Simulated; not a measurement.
System: EuCu2Sn2, space group C2/m.

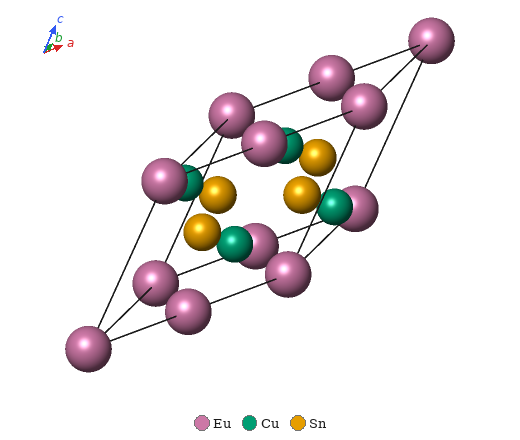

The structure (europium pink, copper teal, tin orange). Some periodic images of atoms are drawn too.

```
Eu Cu Sn
1.0
    11.17351   -4.29032    0.00000
    11.17351    0.00000    0.00000
     4.06217   -2.14516    4.50565
Eu Cu Sn
2 4 4
Direct
  0.00000 0.00000 0.00000
  0.50000 0.00000 0.00000
  0.57204 0.25786 0.85592
  0.07204 0.25786 0.85592
  0.92796 0.74214 0.14408
  0.42796 0.74214 0.14408
  0.71407 0.64098 0.57186
  0.21407 0.64098 0.57186
  0.78593 0.35902 0.42814
  0.28593 0.35902 0.42814
```

Computed with an electronic-structure code: LDA with U = 6 eV on Eu f; plane-wave spin-polarised DFT, collinear, default PAW files, self-consistent single point. Run with cutoff 420 eV, 5×10×10 k-mesh, Fermi-Dirac occupations, smearing width 0.1 eV, search for lower states off, initial order antiferro q=(1/2,1/2,1/2) +-, supercell matrix ([2, 0, 0], [1, 1, 0], [1, 0, 1]), start orbitals atoms, PAW set soft 2, starting moments 7 -7 0 0 0 0 0 0 0 0 μB. Functional: LDA with U = 6 eV on Eu f. The cell is a computed entry of a database, at its computed volume; whether it is the phase that this substance takes at low temperature was not checked, so the results belong to this structure alone. The program's own search for lower states was off in the run that this rests on. The 4f shell is half filled, so it carries no orbital moment to first order.

Give the site moment at this level of theory.

By Hund's rule a half-filled 4f shell holds seven parallel spins, so Eu carries about 7 μB. Opposed moments of equal size cancel, so the cell has no net moment. Symmetry leaves 3 kinds of site among the 10 atoms, and equivalent atoms carry values of equal size. Of the site moment by atom, the largest in size is 6.91 μB, on Eu1.

Site moment by atom:

```tsv
atom	site moment (μB)
Eu1	6.91
Eu2	-6.91
Cu3	0.00
Cu4	0.00
Cu5	0.00
Cu6	0.00
Sn7	0.00
Sn8	0.00
Sn9	0.00
Sn10	0.00
```

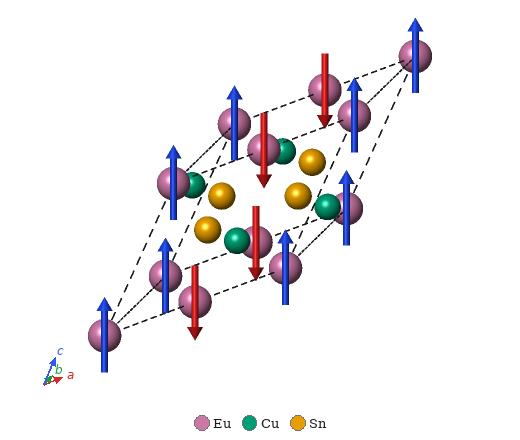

Site moment as arrows, the longest 6.91 μB. Up and down stand for the sign. Arrows give size and sign along the axis of quantisation, drawn up and down the page. The two directions have two colours.

Run time: 2.7 min on 4 threads of Arm Neoverse V2, shared host (SCF, LDA+U, spin-polarised, EuCu2Sn2, 10 atoms, k-mesh 5×10×10, cutoff 420 eV).

[Logs and program files are shortened in this print: banners, set-up blocks, solver, clock and traceback lines can be left out without a mark of their own.]

[Logs are printed without paths, hosts, clocks, repeated set-up lines and the standing remarks that a program may print on its own settings, such as how far it seeks lower states.]

[Hosts, paths, dates, database ids (printed as entryN), source tags and the programs' standing remarks are cut or masked in the printed files.]

[Where a cell is said to come from a database of computed structures, the database is the Materials Project.]
